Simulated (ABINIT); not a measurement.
# Quasiparticle gap of MgO (P6_3/mmc) in ABINIT, part 3 of 3

How does a plane-wave GW calculation on MgO (P6_3/mmc) run from the first input to the gap?

ABINIT 10.8.3; LDA and many-body steps on it, plane waves. Known limits of the many-body steps: not at the basis limit; coarse k mesh.

So far. Step 3 (Bands along the symmetry lines): The gap is 3.366 eV, as in the run before at this level. Step 4 (Empty states on the mesh, 3×3×4 mesh, 49 bands): On this mesh the gap is 3.366 eV.

### Step 5. Screening, 3×3×4 mesh, 45 bands, screening to 106.1 eV

The RPA dielectric matrix is built and inverted for each q.

This step: RPA screening on LDA, plane waves, norm-conserving pseudopotentials.

Input file run.abi:

```
acell 3*1.0 Angstrom
rprim 
  3.486377862706 0.000000000024 0.000000000000
  -1.743188931373 3.019291796283 0.000000000000
  0.000000000000 0.000000000000 4.178041220000
ntypat 2
znucl 12 8
natom 4
typat 1 1 2 2
xred 
  0.666666666667 0.333333333333 0.750000000000
  0.333333333333 0.666666666667 0.250000000000
  0.666666666667 0.333333333333 0.250000000000
  0.333333333333 0.666666666667 0.750000000000
pp_dirpath "pseudos"
pseudos "Mg.upf, O.upf"
ecut 38
ngkpt 3 3 4
nshiftk 1
shiftk 0 0 0
kptopt 1
chksymbreak 0
istwfk *1
occopt 1
irdwfk 1
optdriver 3
nband 45
ecuteps 3.9
inclvkb 2
awtr 1
symchi 1
indata_prefix "in"
outdata_prefix "out"
tmpdata_prefix "tmp"
```

Started as:

```
OMP_NUM_THREADS=1 mpirun -n 4 abinit run.abi > log
```

Numbers of over 12 decimals in the logs are rounded to 6 here.

The program printed:

```text
.Version 10.8.3 of ABINIT. v10.8.2 released Aug 2026.

 Symmetries : space group P6_3/m m c (#194); Bravais hP (primitive hexag.)
[... echo of the input left out ...]
== DATASET  1 ==================================================================
-   mpi_nproc: 4, omp_nthreads: 1 (-1 if OMP is not activated)

--- !DatasetInfo
iteration_state: {dtset: 1, }
dimensions: {natom: 4, nkpt: 9, mband: 45, nsppol: 1, nspinor: 1, nspden: 1, mpw: 3333, }
cutoff_energies: {ecut:  38.0, pawecutdg:  -1.0, }
electrons: {nelect:   3.20000000E+01, charge:   0.00000000E+00, occopt:   1.00000000E+00, tsmear:   1.00000000E-02, }

 SCREENING: Calculation of the susceptibility and dielectric matrices

 Based on a program developped by R.W. Godby, V. Olevano, G. Onida, and L. Reining.
 Incorporated in ABINIT by V. Olevano, G.-M. Rignanese, and M. Torrent.
.Using double precision arithmetic ; gwpc =  8

[... cell and pseudopotentials left out ...]
--------------------------------------------------------------------------------

 ==== K-mesh for the wavefunctions ====
 Number of points in the irreducible wedge :     9
[... list of points left out ...]
 Together with 24 symmetry operations and time-reversal symmetry
 yields    36 points in the full Brillouin Zone.

 ==== Q-mesh for the screening function ====
 Number of points in the irreducible wedge :     9
[... list of points left out ...]
 Together with 24 symmetry operations and time-reversal symmetry
 yields    36 points in the full Brillouin Zone.

 setmesh: FFT mesh size selected  =    24x   24x   30
          total number of points  =        17280

 vcoul_init : cutoff-mode = AUXILIARY_FUNCTION
 q-points for optical limit:   1
     1)      0.000010    0.000020    0.000030

- screening: taking advantage of time-reversal symmetry
- Maximum band index for partially occupied states nbvw = 16
- Remaining bands to be divided among processors   nbcw = 29
- Number of bands treated by each node ~7

 Number of electrons calculated from density =   32.0000; Expected =   32.0000
 average of density, n =  0.107820
 r_s =    1.3034
 omega_plasma =   31.6742 [eV]

 calculating chi0 at frequencies [eV] :
  1    0.000000E+00    0.000000E+00
  2    0.000000E+00    3.167424E+01

--------------------------------------------------------------------------------
  q-point number  1        q = ( 0.000000, 0.000000, 0.000000) [r.l.u.]
--------------------------------------------------------------------------------
[... chi0 elements left out ...]
 For q-point:  0.000010 0.000020 0.000030
  dielectric constant =   2.9814
  dielectric constant without local fields =   3.1878

  Average fulfillment of the sum rule on Im[epsilon] for q-point    1 :     26.77  [%]
[... wings left out ...]
  q-point number  2        q = ( 0.333333, 0.000000, 0.000000) [r.l.u.]
--------------------------------------------------------------------------------
[... chi0 elements left out ...]
  Average fulfillment of the sum rule on Im[epsilon] for q-point    2 :     36.00  [%]

 [... 7 further q-points ...]
```

Wall time 9.1 s (4 MPI ranks of Arm Neoverse V1, shared host); peak memory 0.58 GiB; 36 s of CPU time.

Numbers from this step:

```
ε∞ with local fields, on this mesh, along the program's q direction : 2.981
the same without local fields                                       : 3.188
plasma frequency                                                    : 31.67 eV
plane waves in the screening matrix                                 : 109
```

Local fields lower ε∞ by 6 %. On a Γ-centred mesh this coarse the value itself is usually too large, while a short band sum pulls it down.

### Step 6. Self-energy, 3×3×4 mesh, 45 bands, screening to 106.1 eV

The self-energy is evaluated for the states that the input lists, and the levels follow from it, in one-shot runs by the linearised quasiparticle equation.

This step: G0W0 on LDA, plane waves, norm-conserving pseudopotentials.

run.abi: that of step 5 with these lines changed.

```diff
@@ -25,8 +25,15 @@
 irdwfk 1
-optdriver 3
+optdriver 4
 nband 45
+gwcalctyp 0
+ecutsigx 38
+symsigma 1
+nkptgw 1
+kptgw 
+  0.0000000000 0.0000000000 0.0000000000
+bdgw 
+  14 18
 ecuteps 3.9
-inclvkb 2
-awtr 1
-symchi 1
+irdscr 1
+ppmodel 1
 indata_prefix "in"
```

The program printed:

```text
.Version 10.8.3 of ABINIT. v10.8.2 released Aug 2026.

 Symmetries : space group P6_3/m m c (#194); Bravais hP (primitive hexag.)
[... echo of the input left out ...]
== DATASET  1 ==================================================================
-   mpi_nproc: 4, omp_nthreads: 1 (-1 if OMP is not activated)

--- !DatasetInfo
iteration_state: {dtset: 1, }
dimensions: {natom: 4, nkpt: 9, mband: 45, nsppol: 1, nspinor: 1, nspden: 1, mpw: 3333, }
cutoff_energies: {ecut:  38.0, pawecutdg:  -1.0, }
electrons: {nelect:   3.20000000E+01, charge:   0.00000000E+00, occopt:   1.00000000E+00, tsmear:   1.00000000E-02, }

 SIGMA: Calculation of the GW corrections

 Based on a program developped by R.W. Godby, V. Olevano, G. Onida, and L. Reining.
 Incorporated in ABINIT by V. Olevano, G.-M. Rignanese, and M. Torrent.
.Using double precision arithmetic ; gwpc =  8

[... cell and pseudopotentials left out ...]
--------------------------------------------------------------------------------

 ==== K-mesh for the wavefunctions ====
 Number of points in the irreducible wedge :     9
[... list of points left out ...]
 Together with 24 symmetry operations and time-reversal symmetry
 yields    36 points in the full Brillouin Zone.

 ==== Q-mesh for screening function ====
 Number of points in the irreducible wedge :     9
[... list of points left out ...]
 Together with 24 symmetry operations and time-reversal symmetry
 yields    36 points in the full Brillouin Zone.

 vcoul_init : cutoff-mode = AUXILIARY_FUNCTION
 q-points for optical limit:   1
     1)      0.000010    0.000020    0.000030
 setmesh: FFT mesh size selected  =    36x   36x   48
          total number of points  =        62208

 Number of electrons calculated from density =   32.0000; Expected =   32.0000
 average of density, n =  0.107820
 r_s =    1.3034
 omega_plasma =   31.6742 [eV]

 === KS Band Gaps ===
  >>>> For spin  1
   Minimum direct gap =   3.3664 [eV], located at k-point      :   0.0000  0.0000  0.0000
   Fundamental gap    =   3.3664 [eV], Top of valence bands at :   0.0000  0.0000  0.0000
                                       Bottom of conduction at :   0.0000  0.0000  0.0000
 SIGMA fundamental parameters:
 PLASMON POLE MODEL  1
 number of plane-waves for SigmaX                 3327
 number of plane-waves for SigmaC and W            109
 number of plane-waves for wavefunctions          3327
 number of bands                                    45
 number of independent spin polarizations            1
 number of spinorial components                      1
 number of k-points in IBZ                           9
 number of q-points in IBZ                           9
 number of symmetry operations                      24
 number of k-points in BZ                           36
 number of q-points in BZ                           36
 number of frequencies for dSigma/dE                 9
 frequency step for dSigma/dE [eV]                0.25
 number of omega for Sigma on real axis              0
 max omega for Sigma on real axis  [eV]           0.00
 zcut for avoiding poles [eV]                     0.10

 EPSILON^-1 parameters (SCR file):
 dimension of the eps^-1 matrix on file            109
 dimension of the eps^-1 matrix used               109
 number of plane-waves for wavefunctions          3327
 number of bands                                    45
 number of q-points in IBZ                           9
 number of frequencies                               2
 number of real frequencies                          1
 number of imag frequencies                          1

 matrix elements of self-energy operator (all in [eV])

 Perturbative Calculation

--- !SelfEnergy_ee
iteration_state: {dtset: 1, }
kpoint     : [   0.000,    0.000,    0.000, ]
spin       : 1
KS_gap     :    3.366
QP_gap     :    5.530
Delta_QP_KS:    2.163
data: !SigmaeeData |
     Band     E0 <VxcDFT>   SigX SigC(E0)      Z dSigC/dE  Sig(E)    E-E0       E
       14   2.123 -18.920 -24.451   4.477   0.800  -0.249 -19.763  -0.843   1.280
       15   2.123 -18.920 -24.451   4.477   0.800  -0.249 -19.763  -0.843   1.280
       16   2.920 -19.927 -25.206   4.413   0.804  -0.244 -20.623  -0.696   2.224
       17   6.286 -11.373  -6.894  -2.773   0.859  -0.164  -9.907   1.467   7.753
       18  12.186 -10.863  -5.032  -3.418   0.865  -0.156  -8.776   2.086  14.273

== END DATASET(S) ==============================================================
================================================================================

 -outvars: echo values of variables after computation  --------
           etotal      0.0000000000E+00
            nband          45
             nkpt           9
          spgroup         194
 [... the other variables as echoed above ...]

 Calculation completed.
```

Elapsed: 2.7 s, on 4 MPI ranks; peak memory 0.15 GiB; 10 s of CPU time.

Numbers from this step:

```yaml
g0w0_gap_on_the_points_computed: 5.529 eV
starting_gap_on_the_mesh: 3.366 eV
k_of_the_valence_top: 0, 0, 0
k_of_the_conduction_bottom: 0, 0, 0
z_at_the_valence_top: 0.804
z_at_the_conduction_bottom: 0.859
least_direct_g0w0_gap_on_the_computed_points: 5.529 eV
```

The gap on the mesh goes from 3.37 eV to 5.53 eV, a correction of +2.16 eV.

Limits: finite bands, cutoff and mesh; coarse k mesh. v1 is the top filled band, c1 the lowest empty one. The levels before and after the correction (eV, zero at the valence-band top of each column):

```csv
,conduction bottom,valence top
Kohn-Sham,3.37,0.00
G0W0,5.53,0.00
```

```csv
,level,energy (eV)
Kohn-Sham,Γ v3-v2,-0.797
Kohn-Sham,Γ v1,0.000
Kohn-Sham,Γ c1,3.366
Kohn-Sham,Γ c2,9.266
G0W0,Γ v3-v2,-0.944
G0W0,Γ v1,0.000
G0W0,Γ c1,5.529
G0W0,Γ c2,12.049
```

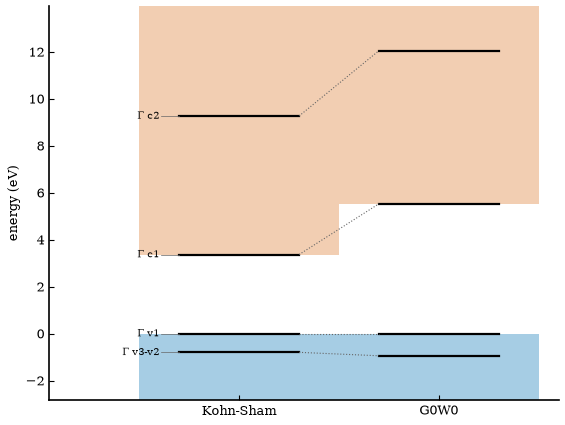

Levels before and after the correction. Shaded: valence and conduction bands.

### Step 7. Where the time went

Times are wall times on 4 MPI ranks of Arm Neoverse V1, shared host, good to a factor of about two.

```csv
step,time,share,memory (GiB)
ground state,19 s,30 %,0.31
bands along the symmetry lines,23 s,36 %,0.33
empty states on the mesh,10 s,16 %,0.27
screening,9.1 s,14 %,0.58
self-energy,2.7 s,4 %,0.15
```

### Step 8. Outcome

- LDA gap: 3.37 eV, direct
- G0W0 gap on the mesh: 5.53 eV
- GW settings: 3×3×4 mesh, 45 bands, screening to 106.1 eV, Godby-Needs plasmon pole
- known limits: not at the basis limit; coarse k mesh

G0W0 moves the gap on the mesh from 3.37 eV to 5.53 eV (+2.16 eV), with Z of 0.80 and 0.86 at the edges. Local fields lower the RPA ε∞ on this mesh from 3.19 to 2.98; a Γ-centred mesh this coarse tends to raise both, most where the direct gap is narrow, while a short band sum lowers them. Only 1 of the mesh's irreducible points was corrected, so a valley elsewhere could overtake. Bands and cutoff are finite, so the gap is not at the basis limit. The miss can reach some tenths of an eV and take either sign; the mesh is an error of its own. In the G0W0 run levels were corrected at 1 k point alone, so a gap called «on the mesh» is the least over those, and an edge elsewhere would be missed. The 3×3×4 mesh is coarse for this cell, which bears on the long-range parts of exchange and screening.

[Paths, hosts, dates, memory and timing lines, banners, echoed tables and standing remarks are left out of the program output.]

[Logs are printed without paths, hosts, clocks, repeated set-up lines and the standing remarks that a program may print on its own settings, such as how far it seeks lower states.]

[Runs of the session that timed out or met a known fault of the program may be left out.]

[Hosts, paths, dates, database ids (printed as entryN), source tags and the programs' standing remarks are cut or masked in the printed files.]

[G0W0 gaps are taken among the corrected bands and points alone; a level outside them can change the order at an edge.]

[Where the unnamed code stands beside ABINIT at settings called matched, ABINIT's density can come from a denser mesh and the files from another edition; pairs whose starting gaps differed by over 0.03 eV were left out, so agreement reads better than it is.]
